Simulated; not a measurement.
**Energy of BN along a shift of atoms along one path**

System: BN (Cm, 2 atoms in the cell).
Method: DFT LDA+D3(BJ), scalar-relativistic, plane waves, PAW, PAW set soft_1, no spin polarisation.

The 6 runs differ only in the geometry, by a shift of atoms along one path in a fixed cell. The shift s is measured from run 4: B1 moves along the Cartesian direction (0.00, 0.00, −1.00), and N2 with it in fixed proportion. The structure derives from a Materials Project entry.

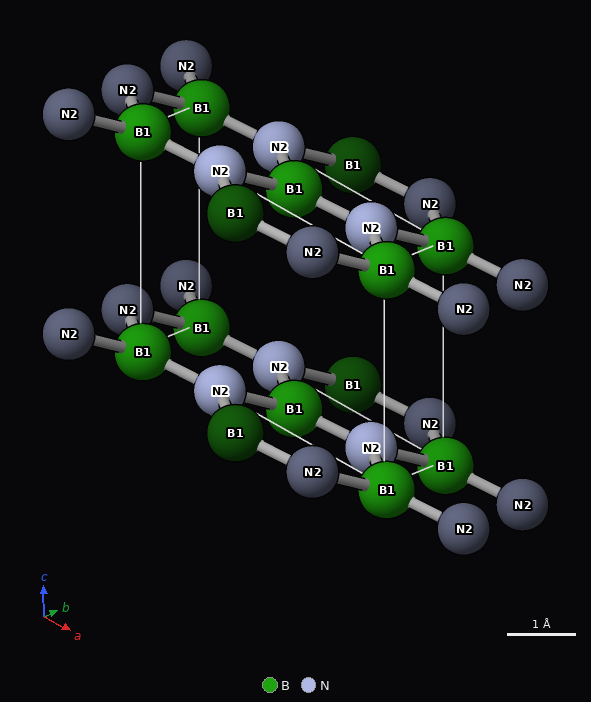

Figure 1. The structure of run 4 (ball-and-stick view of the cell 2 times as large as that of the calculation, set on its symmetry axes, seen slightly off an axis; neighbours outside the cell are drawn fainter; atoms are numbered from 1 in the order of the input).

### Input of run 4
```yaml
crystal:
  lattice:
    - [1.2409123765, 0.7164410946, 2.9814331897]
    - [-1.2409123765, 0.7164410946, 2.9814331897]
    - [0.0, -1.4328821893, 2.9814331897]
  atoms:
    - { symbol: B, position: [-0.0325745803, 0.0092990646, 0.0092990646] }
    - { symbol: "N", position: [0.357564235, 0.3252479573, 0.3252479573] }
basis:
  ecutwfc: 520.0
kpoints:
  mp_grid: { grid: [12, 12, 12] }
hamiltonian:
  xc: lda
  pseudopotentials: { kind: paw, paw: { folder: soft_1 } }
  dispersion: d3bj
scf:
  occupations: { method: gaussian, width: 0.05 }
output:
  forces: true
  stress: true
  eigenvalues: true
```

Command:
```bash
dft run input.yaml --threads 1 --pin off --max-ram 2048MiB --backend cpu --events-out ev --progress --plain --runs-dir out
```

Run 3 differs from it as follows:
```diff
-    - { symbol: B, position: [-0.0325745803, 0.0092990646, 0.0092990646] }
-    - { symbol: "N", position: [0.357564235, 0.3252479573, 0.3252479573] }
+    - { symbol: B, position: [-0.0278788521, 0.0139947928, 0.0139947928] }
+    - { symbol: "N", position: [0.3539402739, 0.3216239962, 0.3216239962] }
```

### Results, with one run withheld

```csv
run,shift s of B1 (Å),"free energy per atom, from the lowest run given (meV)",pressure (GPa),gap on the mesh (eV),force along the path (eV/Å)
1,−0.1260,44.37,3.08,3.15,2.815
2,−0.0840,0.00,5.01,3.13,1.409
3,−0.0420,?,?,?,?
4,0.0000,0.57,5.44,2.91,−1.453
5,0.0420,46.60,3.95,2.78,−2.939
6,0.0840,124.37,1.44,2.46,−4.477
```

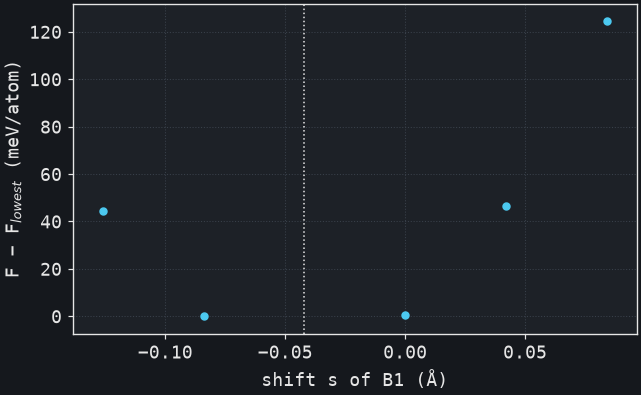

Figure 2. Free energy per atom of the runs given; the dotted line marks run 3.

Fit the runs given and predict run 3.

A cubic polynomial in the coordinate, fitted to the 5 runs given, misses them by at most 0.07 meV per atom. With x = s + 0.0168, it reads F = −9.2849 + 436.72 x + 8665.1 x² + 1533.7 x³ (meV per atom). At run 3 it gives −14.81 meV per atom, and the run itself gives −14.73. The slope of the fit gives a force −dF/ds of −0.006 eV/Å along the path (summed over the atoms that move), and the printed forces give −0.009 eV/Å. The fit has its minimum at s = −0.0422 Å. The gap on the mesh goes, without turning, from 3.15 eV in run 1 to 2.46 eV in run 6; run 3 has 3.03 eV. These are gaps of this functional on this mesh, which can miss the band edges; they aren't the measured gap.

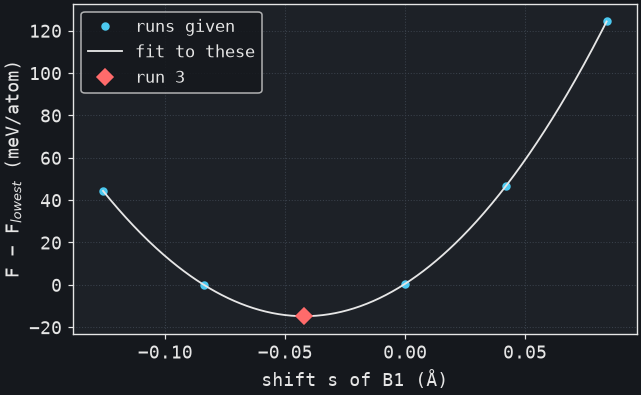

Figure 3. The fit and the withheld run.

### Output, shortened to warnings, some set-up lines, iterations and results (run 3)
```
Warning: [file] the record states the generating functional pbe (its physics header spells it `PBE`), which answers neither for hamiltonian.xc's functional nor for the lda family's — results may be inconsistent (PPs are generated against a specific XC)
Warning: [file] the record states the generating functional pbe (its physics header spells it `PBE`), which answers neither for hamiltonian.xc's functional nor for the lda family's — results may be inconsistent (PPs are generated against a specific XC)
Warning: the engine holds no damping parameters fitted to this dispersion correction and functional, so the run takes those fitted to pbe (hamiltonian.dispersion, under Limitations)
Basis set: ecut = 520 eV, 419 PW (Γ)
Symmetry: 2 space group operations
k-points: 476 of 1728 (time reversal used)
Initial density: superposition of atomic densities (chi_scale 0.1, normalization cell, long waves kept (reshape's long-wave potential 0.00 eV rms))
[...]
SCF iter   1: F=—  HF=-527.898749 eV  |F-HF|=—  |Δ(HF+E_count)|=         —  Δρ=1.63e-1  dr2=3.90e0  ethr=3.10e-3  ⟨swp⟩=4.2  Hψ=25462  notcnv=0
SCF iter   2: F=—  HF=-526.550901 eV  |F-HF|=—  |Δ(HF+E_count)|=    1.35e0  Δρ=7.51e-2  dr2=4.86e-1  ethr=3.10e-3  ⟨swp⟩=3.0  Hψ=12693  notcnv=0
SCF iter   3: F=—  HF=-526.406948 eV  |F-HF|=—  |Δ(HF+E_count)|=   1.44e-1  Δρ=2.40e-2  dr2=5.15e-2  ethr=3.10e-3  ⟨swp⟩=2.2  Hψ=8616  notcnv=0
SCF iter   4: F=—  HF=-526.393542 eV  |F-HF|=—  |Δ(HF+E_count)|=   1.34e-2  Δρ=9.14e-3  dr2=7.26e-3  ethr=6.44e-4  ⟨swp⟩=1.6  Hψ=6657  notcnv=0
SCF iter   5: F=—  HF=-526.391659 eV  |F-HF|=—  |Δ(HF+E_count)|=   1.88e-3  Δρ=1.44e-3  dr2=1.70e-4  ethr=9.08e-5  ⟨swp⟩=2.5  Hψ=6792  notcnv=0
SCF iter   6: F=—  HF=-526.391630 eV  |F-HF|=—  |Δ(HF+E_count)|=   2.96e-5  Δρ=1.66e-4  dr2=2.35e-6  ethr=2.13e-6  ⟨swp⟩=1.9  Hψ=5480  notcnv=0
SCF iter   7: F=—  HF=-526.391629 eV  |F-HF|=—  |Δ(HF+E_count)|=   2.35e-7  Δρ=8.01e-6  dr2=7.02e-9  ethr=1.25e-9  ⟨swp⟩=4.0  Hψ=21405  notcnv=0
SCF iter   8: F=-526.391629 eV  HF=-526.391629 eV  |F-HF|=2.19e-11  |Δ(HF+E_count)|=   1.68e-9  Δρ=7.97e-7  dr2=4.58e-11  ethr=8.77e-11  ⟨swp⟩=1.5  Hψ=11716  notcnv=0
SCF 1 converged in 8 iterations: F = -526.391629 eV  dr2 = 4.58e-11
SCF converged after 8 iterations
Free energy (F): -526.391629 eV
Harris-Foulkes:  -526.391629 eV  (|F-HF|=2.19e-11)
Internal energy: -526.391629 eV  (E = F + TS)
E sigma→0 (E₀):  -526.391629 eV
Fermi energy:    7.427206 eV
--- Per-component energies (eV) ---
  E_band       = -10.627984
  E_kinetic    = 183.000742
  E_local      = -283.720722  (includes V_loc(G=0)·N_el)
  E_nonlocal   = 45.589044
  E_hartree    = 91.732873
  E_xc         = -91.390942
  E_vxc        = -113.327355  (∫ρ·V_xc dr)
  E_paw        = -192.271752  (= ΣΔE_a)
  E_vpaw       = -25.635426  (= ΣTr[D̂ρ^β])
  E_aug_tail   = -0.000035  (compensation charges beyond the density's cutoff)
  E_ewald      = -279.129958
  E_disp       = -0.326758  (pairwise vdW)
  E_core_change = 0.125878  (= ΣΔE_core)
  E_smearing   = -0.000000  (= −TS)
  E_closure    = -0.000000  (closes the sum)
  Σ components = -526.391629   (vs F -526.391629, Δ=0.00e0)
--- Forces (eV/Å), atoms counted from 1 ---
  atom   1  B      4.79755074     2.76986721     0.00518925
  atom   2  N     -4.79755163    -2.76986773    -0.00517385
  max |Σ_I F_I| component: 1.54e-5 eV/Å
--- Stress (GPa, compression-positive) ---
       17.889096      15.877361       0.230869
       15.877361      -0.444502       0.133292
        0.230869       0.133292      -0.024175
  P = ⅓ Tr σ = 5.8068 GPa (58.068 kbar)
```

Notes on the run: the PAW datasets were made with another functional; the dispersion correction has no parameters fitted for this combination and takes those fitted for PBE.

Run times: 6 timed runs behind this (LDA+D3(BJ) single point; inputs of 2 atoms) needed 5.7 to 7 s of wall time each (median 6.3 s), on one thread of Intel Xeon 6975P-C (Granite Rapids). The hosts were shared with other jobs. The program was a development build.
